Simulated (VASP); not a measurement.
**A VASP study of MnSi (optB86b-vdW + U): structure first, properties next**

What structure and properties does optB86b-vdW + U give MnSi, and how near are they to the measured ones? The steps: full relaxation (optB86b-vdW + U), second relaxation, single point with fields (optB86b-vdW + U), bands along the symmetry lines (optB86b-vdW + U), density of states (optB86b-vdW + U), vibrations at Γ (optB86b-vdW + U), volume scan with optB86b-vdW + U, fit for optB86b-vdW + U and independent-particle dielectric function (optB86b-vdW + U). The start is a cell from a database of measured crystal structures.

Calculated with VASP 6.6.1; optB86b-vdW, DFT+U (Mn d 4 eV), spin-polarised from a ferromagnetic start; plane waves and PAW (Mn_pv, Si).

The experiments to compare with:

For MnSi (pure MnSi, comparison value), “Physical properties of (Mn 0.85 Fe 0.15) Si along the critical trajectory” (2019, arxiv:1905.09534) quotes earlier work: lattice constant a (cubic lattice parameter of pure MnSi) 4.5598 Å [Comparison value for pure MnSi quoted without source or measurement temperature].

For MnSi, cubic B20 (cleaved single crystal, RRR about 100, 17 K), “A Raman study of the temperature and magnetic field dependence of electronic and lattice properties in MnSi” (2014, arxiv:1401.2003) gives, by Raman scattering, 532.3 nm: Raman mode (E (lower)) 196.9 ± 0.2 cm⁻¹ [measured in the helimagnetic phase below TC]; Raman mode (E (upper)) 323.4 ± 0.2 cm⁻¹ [measured in the helimagnetic phase below TC].

For MnSi, cubic B20 (bulk crystal, 0 K), “Understanding the muSR spectra of MnSi without magnetic polarons” (2014, arxiv:1405.0140) quotes earlier work: moment of Mn (static ordered moment per Mn, T to 0 K) about 0.4 μB [Rounded literature value for the low-temperature limit].

Report form: the programs' logs are mostly left out.

The database entry behind the starting cell differs from later determinations by our own check (0.1 to 0.3 % short, probably kX units), so it need not match the best structure at ambient conditions.

**1. Set-up**

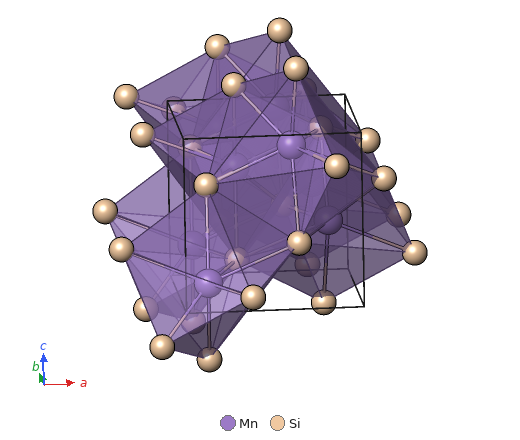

The cell as given, slightly off an axis (manganese light purple, silicon light orange). 1×2×1 cells are drawn. Some periodic images of atoms are drawn too.

Coordinates:

```
Mn Si
1.0
     4.54800    0.00000    0.00000
     0.00000    4.54800    0.00000
     0.00000    0.00000    4.54800
Mn Si
4 4
Direct
  0.13800 0.13800 0.13800
  0.36200 0.86200 0.63800
  0.63800 0.36200 0.86200
  0.86200 0.63800 0.36200
  0.84600 0.84600 0.84600
  0.65400 0.15400 0.34600
  0.34600 0.65400 0.15400
  0.15400 0.34600 0.65400
```

**2. Full relaxation (optB86b-vdW + U)**

Properties are meant for the cell that this level of theory prefers, so cell and atoms are relaxed first (ISIF = 3) until forces and stress are small; EDIFFG sets the threshold. optB86b-vdW pairs nonlocal correlation with a less repulsive exchange of B86b form. LUSE_VDW switches on a nonlocal correlation term for dispersion. A Hubbard U penalises fractional filling of the localised shell, which semilocal functionals favour.

INCAR reads:

```
SYSTEM = MnSi
PREC = Accurate
ENCUT = 400
EDIFF = 1E-06
NELM = 100
ISMEAR = 0
SIGMA = 0.05
LREAL = .FALSE.
ALGO = Normal
GGA = MK
AGGAC = 0
LUSE_VDW = .TRUE.
PARAM1 = 0.1234
PARAM2 = 1
LASPH = .TRUE.
NBANDS = 56
ISPIN = 2
MAGMOM = 4 4 4 4 0 0 0 0
LDAU = .TRUE.
LDAUTYPE = 2
LDAUL = 2 -1
LDAUU = 4 0
LDAUJ = 0 0
LDAUPRINT = 1
LMAXMIX = 4
LORBIT = 11
LWAVE = .FALSE.
LCHARG = .FALSE.
KPAR = 4
IBRION = 2
NSW = 60
ISIF = 3
EDIFFG = -0.01
```

POSCAR reads:

```
MnSi
1.0
    4.5480000000      0.0000000000      0.0000000000
    0.0000000000      4.5480000000      0.0000000000
    0.0000000000      0.0000000000      4.5480000000
Mn Si
4 4
Direct
    0.1380000000      0.1380000000      0.1380000000
    0.3620000000      0.8620000000      0.6380000000
    0.6380000000      0.3620000000      0.8620000000
    0.8620000000      0.6380000000      0.3620000000
    0.8460000000      0.8460000000      0.8460000000
    0.6540000000      0.1540000000      0.3460000000
    0.3460000000      0.6540000000      0.1540000000
    0.1540000000      0.3460000000      0.6540000000
```

KPOINTS reads:

```
Automatic mesh
0
Gamma
5 5 5
0 0 0
```

The projector-augmented-wave data sets are Mn_pv and Si (PBE family, release 64).

The run is started by

```console
mpirun -np 4 vasp_std
```

Run time: 7.9 min. Hardware: 4 MPI ranks of Intel Xeon 6975P-C (Granite Rapids), shared host; peak memory 1.6 GiB; 31 min of CPU time.

The magnetic state follows from one typed start and may not be the lowest. The k-mesh is coarse for a metal. A U on the itinerant d states of such a compound is hard to justify; it moves the bands at the Fermi level and favours large moments. The PAW data sets were made with PBE, which is usual practice but a small mismatch for other functionals. After so large a change of volume the plane waves of the start cell no longer fit, so the final stress carries a basis-set error. The run keeps the 12 symmetry operations of its start, so it cannot find a distortion of lower symmetry.

Step by step:

```
step  energy less that of the first step (eV)  largest force (eV/Å)  pressure (GPa)  volume (Å³)
   1                                   0.0000                0.5531           17.11        94.07
   2                                  -0.9522                0.2100            4.38       112.22
   3                                  -1.0227                0.1069           -0.54       121.00
   4                                  -1.0240                0.1159           -0.21       120.13
   5                                  -1.0241                0.1166           -0.13       119.57
   6                                  -1.0246                0.1106           -0.36       119.02
   7                                  -1.0183                0.1462            1.40       115.59
   8                                  -1.0259                0.1039           -0.53       118.48
   9                                  -1.0270                0.1184            0.23       117.03
  10                                  -1.0275                0.1082           -0.20       117.65
  11                                  -1.0302                0.0734           -0.14       117.53
  12                                  -1.0319                0.0313           -0.05       117.37
  13                                  -1.0308                0.0505            0.17       117.07
  14                                  -1.0322                0.0111            0.04       117.28
  15                                  -1.0322                0.0102            0.04       117.28
  16                                  -1.0322                0.0032           -0.04       117.37
```

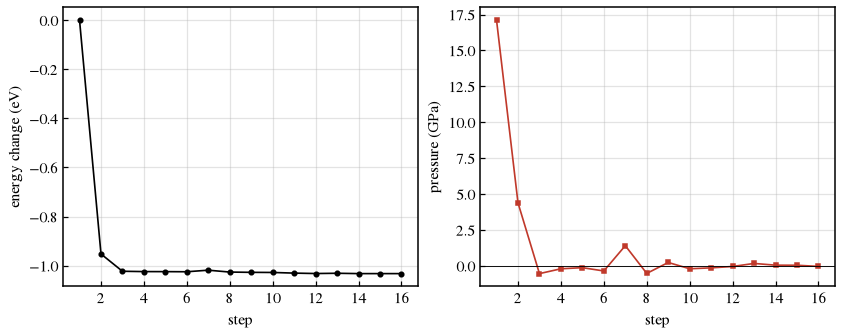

Energy and pressure along the relaxation.

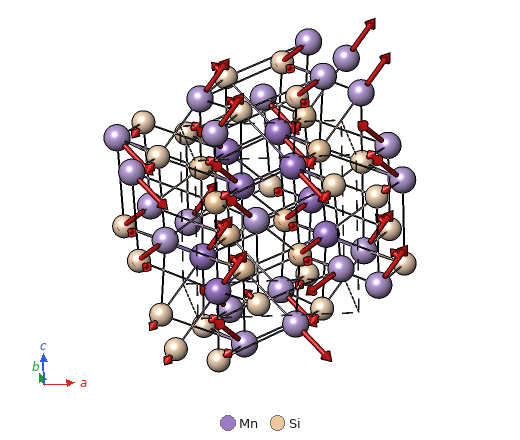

Displacements in the relaxation, exaggerated, measured against the changing cell; the longest in the cell stands for 0.05 Å. 1×2×1 cells are drawn. Some periodic images of atoms are drawn too.

```
conventional cell, symmetrised  before  after   change
                         a (Å)   4.548  4.896   +7.7 %
                         b (Å)   4.548  4.896   +7.7 %
                         c (Å)   4.548  4.896   +7.7 %
              volume (Å³/atom)   11.76  14.67  +24.8 %
```

The atoms that moved most (Å, as changes of fractional coordinates times the final cell):

```
atom      dx      dy      dz  length
 Mn1   0.031   0.031   0.031   0.054
 Mn2  -0.031  -0.031   0.031   0.054
 Mn3   0.031  -0.031  -0.031   0.054
 Mn4  -0.031   0.031  -0.031   0.054
 Si5  -0.009  -0.009  -0.009   0.016
 Si7  -0.009   0.009   0.009   0.016
 Si8   0.009  -0.009   0.009   0.016
 Si6   0.009   0.009  -0.009   0.016
```

The relaxed structure:

```xyz
8
Lattice="4.8961 0.0000 0.0000 0.0000 4.8961 0.0000 0.0000 0.0000 4.8961" Properties=species:S:1:pos:R:3 pbc="T T T"
Mn    0.7068    0.7068    0.7068
Mn    1.7413    4.1893    3.1549
Mn    3.1549    1.7413    4.1893
Mn    4.1893    3.1549    1.7413
Si    4.1331    4.1331    4.1331
Si    3.2111    0.7630    1.6851
Si    1.6851    3.2111    0.7630
Si    0.7630    1.6851    3.2111
```

Numbers from this step:

- electrons: 68
- bands: 56
- irreducible k-points: 11
- symmetry operations: 12
- free energy (TOTEN): -29.77 eV
- energy at zero smearing: -29.76 eV
- Fermi energy: 8.909 eV
- pressure: -0.04068 GPa
- moment of the cell, from the last line of the log: 13.57 μB
- metallic: yes
- SCF cycles over all ionic steps: 154

Spin moment in the PAW sphere by atom:

```
atom  spin moment in the PAW sphere (μB)
 Mn1                                3.76
 Mn2                                3.76
 Mn3                                3.76
 Mn4                                3.76
 Si5                               -0.18
 Si6                               -0.18
 Si7                               -0.18
 Si8                               -0.18
```

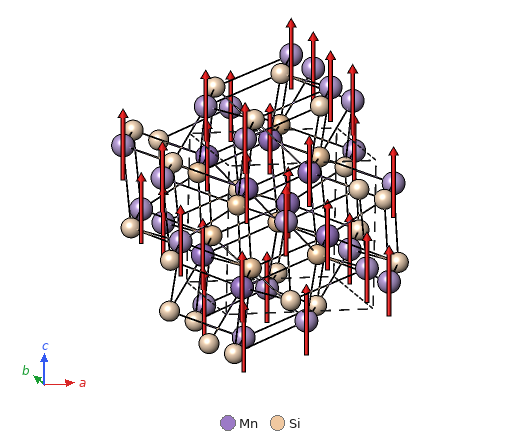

Spin moment in the PAW sphere as arrows, the longest 3.76 μB. Up and down stand for the sign. Arrows give size and sign along the axis of quantisation, drawn up and down the page. 1×2×1 cells are drawn. Some periodic images of atoms are drawn too.

It ends with a largest force of 0.003 eV/Å and a pressure of -0.04 GPa. The volume lies +24.8 % from that of the database's start. That is far more than a functional's usual error.

**3. Second relaxation**

A relaxation keeps the plane waves of the cell it began with, so it is repeated from the new cell, on a basis made for it.

INCAR is that of step 2.

POSCAR reads:

```
MnSi
1.0
    4.8961179131      0.0000000000      0.0000000000
    0.0000000000      4.8961179131      0.0000000000
    0.0000000000      0.0000000000      4.8961179131
Mn Si
4 4
Direct
    0.1443578446      0.1443578446      0.1443578446
    0.3556421554      0.8556421554      0.6443578446
    0.6443578446      0.3556421554      0.8556421554
    0.8556421554      0.6443578446      0.3556421554
    0.8441625331      0.8441625331      0.8441625331
    0.6558374669      0.1558374669      0.3441625331
    0.3441625331      0.6558374669      0.1558374669
    0.1558374669      0.3441625331      0.6558374669
```

KPOINTS is that of step 2.

The run is started by

```console
mpirun -np 4 vasp_std
```

Elapsed: 82 s, on 4 MPI ranks; peak memory 1.8 GiB; 5.3 min of CPU time.

Relaxation path:

```
step  energy less that of the first step (eV)  largest force (eV/Å)  pressure (GPa)  volume (Å³)
   1                                   0.0000                0.0027           -0.32       117.37
   2                                  -0.0005                0.0046            0.04       116.87
```

```
conventional cell, symmetrised  before  after  change
                         a (Å)   4.896  4.889  -0.1 %
                         b (Å)   4.896  4.889  -0.1 %
                         c (Å)   4.896  4.889  -0.1 %
              volume (Å³/atom)   14.67  14.61  -0.4 %
```

Final coordinates:

```
Mn Si
1.0
     4.88912    0.00000    0.00000
     0.00000    4.88912    0.00000
     0.00000    0.00000    4.88912
Mn Si
4 4
Direct
  0.14436 0.14436 0.14436
  0.35564 0.85564 0.64436
  0.64436 0.35564 0.85564
  0.85564 0.64436 0.35564
  0.84418 0.84418 0.84418
  0.65582 0.15582 0.34418
  0.34418 0.65582 0.15582
  0.15582 0.34418 0.65582
```

Numbers from this step:

```
free energy (TOTEN)                               : -29.86 eV
energy at zero smearing                           : -29.86 eV
Fermi energy                                      : 8.947 eV
pressure                                          : 0.04125 GPa
moment of the cell, from the last line of the log : 13.56 μB
SCF cycles over all ionic steps                   : 27
```

It ends with a largest force of 0.005 eV/Å and a pressure of 0.04 GPa.

**4. Single point with fields (optB86b-vdW + U)**

The relaxed cell gets a fresh self-consistent run, on a basis set for its own volume, to fix the density and to check the remaining stress.

Edit INCAR of step 3 so:

```diff
@@ -27,7 +27,5 @@
 LWAVE = .FALSE.
-LCHARG = .FALSE.
-KPAR = 4
-IBRION = 2
-NSW = 60
-ISIF = 3
-EDIFFG = -0.01
+LCHARG = .TRUE.
+ISIF = 2
+LELF = .TRUE.
+LVHAR = .TRUE.
```

POSCAR reads:

```
MnSi
1.0
    4.8891175910      0.0000000000      0.0000000000
    0.0000000000      4.8891175910      0.0000000000
    0.0000000000      0.0000000000      4.8891175910
Mn Si
4 4
Direct
    0.1443646528      0.1443646528      0.1443646528
    0.3556353472      0.8556353472      0.6443646528
    0.6443646528      0.3556353472      0.8556353472
    0.8556353472      0.6443646528      0.3556353472
    0.8441778057      0.8441778057      0.8441778057
    0.6558221943      0.1558221943      0.3441778057
    0.3441778057      0.6558221943      0.1558221943
    0.1558221943      0.3441778057      0.6558221943
```

KPOINTS is that of step 3.

The run is started by

```console
mpirun -np 4 vasp_std
```

Run time: 24 s. Hardware: 4 MPI ranks; peak memory 0.93 GiB.

With spin, VASP writes an ELF for each channel.

This step gave:

| Property | Result |
| --- | --- |
| SCF cycles | 18 |
| pressure | 0.04023 GPa |

Valence electrons inside each PAW sphere by angular momentum. Sphere charges, by row:

```
atom  s (e)  p (e)  d (e)  tot (e)
 Mn1  0.291  6.276  5.035     11.6
 Mn2  0.291  6.276  5.035     11.6
 Mn3  0.291  6.276  5.035     11.6
 Mn4  0.291  6.276  5.035     11.6
 Si5  0.797  0.816      0    1.613
 Si6  0.797  0.816      0    1.613
 Si7  0.797  0.816      0    1.613
 Si8  0.797  0.816      0    1.613
```

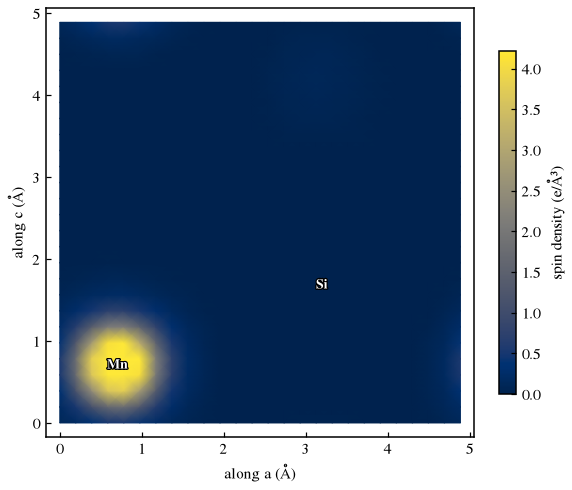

Spin density in the ac plane at fractional y = 0.144, with atoms of Mn and Si within 0.2 Å of it.

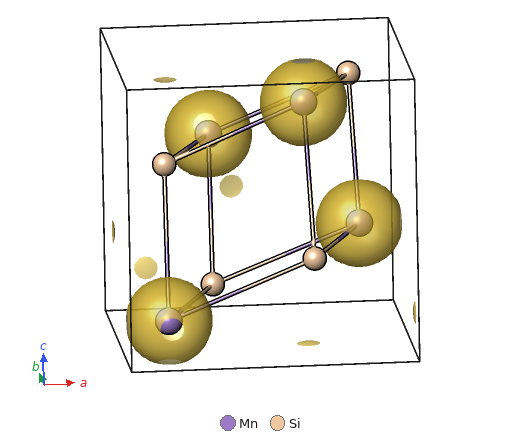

Surface of spin density = 0.49 e/Å³, which holds about 70 % of the integral of its size.

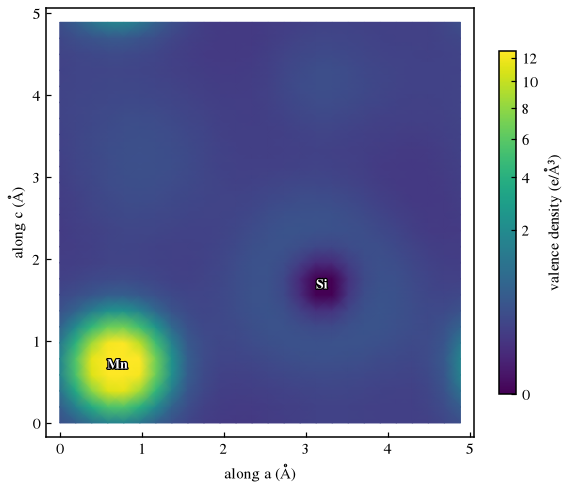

Valence density in the ac plane at fractional y = 0.144, with atoms of Mn and Si within 0.2 Å of it. It is the smooth field of the valence electrons, not physical close to the nuclei. The colour scale is stretched toward low values.

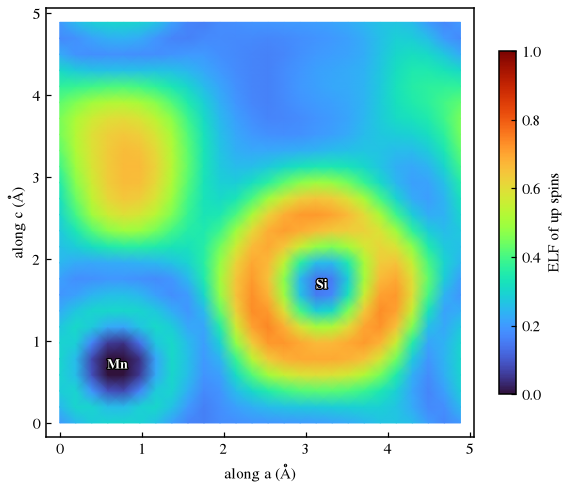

ELF of up spins in the ac plane at fractional y = 0.144, with atoms of Mn and Si within 0.2 Å of it. It is the smooth field of the valence electrons, not physical close to the nuclei.

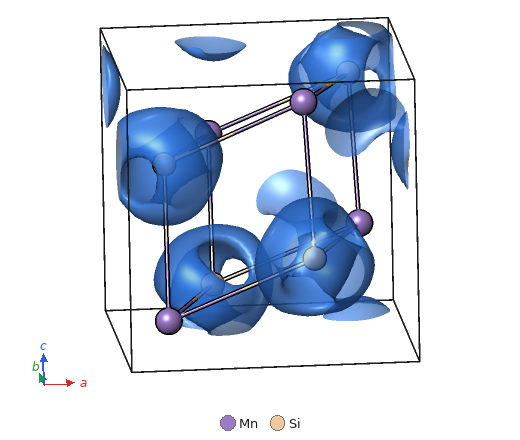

Surface of ELF of up spins = 0.67.

In this run the pressure is 0.04 GPa, small enough to go on.

**5. Bands along the symmetry lines (optB86b-vdW + U)**

Levels along the symmetry lines show where the bands peak and cross; KPOINTS_OPT computes them in the converged potential.

Edit INCAR of step 4 so:

```diff
@@ -15,5 +15,5 @@
 LASPH = .TRUE.
-NBANDS = 56
+NBANDS = 67
 ISPIN = 2
-MAGMOM = 4 4 4 4 0 0 0 0
+MAGMOM = 3.754 3.754 3.754 3.754 -0.182 -0.182 -0.182 -0.182
 LDAU = .TRUE.
@@ -27,5 +27,3 @@
 LWAVE = .FALSE.
-LCHARG = .TRUE.
-ISIF = 2
-LELF = .TRUE.
-LVHAR = .TRUE.
+LCHARG = .FALSE.
+KPAR = 4
```

POSCAR is that of step 4.

KPOINTS is that of step 4.

KPOINTS_OPT reads:

```
Line mode
12
Line-mode
Reciprocal
  0.00000000   0.00000000   0.00000000 GAMMA
  0.00000000   0.50000000   0.00000000 X

  0.00000000   0.50000000   0.00000000 X
  0.50000000   0.50000000   0.00000000 M

  0.50000000   0.50000000   0.00000000 M
  0.00000000   0.00000000   0.00000000 GAMMA

  0.00000000   0.00000000   0.00000000 GAMMA
  0.50000000   0.50000000   0.50000000 R

  0.50000000   0.50000000   0.50000000 R
  0.00000000   0.50000000   0.00000000 X

  0.50000000   0.50000000   0.00000000 M
  0.50000000   0.50000000   0.50000000 R
```

The run is started by

```console
mpirun -np 4 vasp_std
```

Elapsed: 91 s, on 4 MPI ranks; peak memory 1.8 GiB; 6 min of CPU time.

Numbers from this step:

| Property | Result |
| --- | --- |
| SCF cycles | 19 |
| bands | 67 |
| pressure | 0.04996 GPa |

Spin up. The electronic bands at the labelled points (eV, zero at the Fermi level; # counts the bands kept):

```
    point    #26    #27    #28    #29    #30   #31   #32   #33
        Γ  -2.55  -2.55   0.29   0.29   0.29  1.12  1.12  1.72
        X  -2.68  -1.18  -1.18  -0.97  -0.97  2.03  2.03  2.53
        M  -1.76  -1.71  -1.71  -0.44  -0.44  0.44  0.44  3.51
        Γ  -2.55  -2.55   0.29   0.29   0.29  1.12  1.12  1.72
        R  -2.91  -2.91  -2.91   3.09   3.09  3.09  3.09  3.83
        X  -2.68  -1.18  -1.18  -0.97  -0.97  2.03  2.03  2.53
jump to M  -1.76  -1.71  -1.71  -0.44  -0.44  0.44  0.44  3.51
        R  -2.91  -2.91  -2.91   3.09   3.09  3.09  3.09  3.83
```

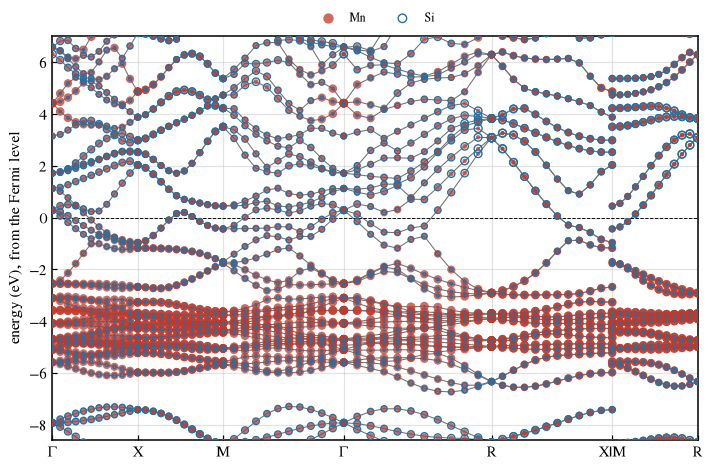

Electronic bands along the path; dots are coloured as in the legend, and their area grows with the weight.

Spin down. The electronic bands at the labelled points (eV, zero at the Fermi level; # counts the bands kept):

```
    point    #13    #14    #15    #16   #17   #18   #19   #20
        Γ  -0.93  -0.81  -0.81  -0.81  0.03  0.03  0.03  2.15
        X  -0.54  -0.54  -0.28  -0.28  0.17  0.17  1.32  1.32
        M  -0.57  -0.57   0.32   0.32  1.09  1.09  1.36  1.36
        Γ  -0.93  -0.81  -0.81  -0.81  0.03  0.03  0.03  2.15
        R  -0.47  -0.47  -0.47  -0.47  1.63  1.63  1.63  1.63
        X  -0.54  -0.54  -0.28  -0.28  0.17  0.17  1.32  1.32
jump to M  -0.57  -0.57   0.32   0.32  1.09  1.09  1.36  1.36
        R  -0.47  -0.47  -0.47  -0.47  1.63  1.63  1.63  1.63
```

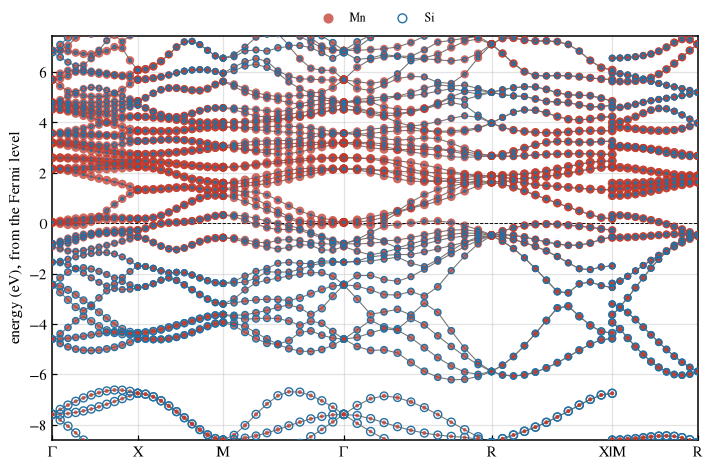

Electronic bands along the path; dots are coloured as in the legend, and their area grows with the weight.

There is no gap at this level.

Spin up: of the bands kept, 3 cross the Fermi level on this path. Spin down: of the bands kept, 3 cross the Fermi level on this path.

[end of part 1 of 3]

[Lines on the potential files, build, host, timing and source positions are cut from VASP's logs without a mark.]

[Logs are printed without paths, hosts, clocks, repeated set-up lines and the standing remarks that a program may print on its own settings, such as how far it seeks lower states.]

[Hosts, paths, dates, database ids (printed as entryN), source tags and the programs' standing remarks are cut or masked in the printed files.]

[A measured line is paired with the nearest computed mode of its activity, which favours agreement.]

[In band tables of VASP the shares of atoms and orbitals are scaled to a sum of 1 inside the atoms' spheres.]
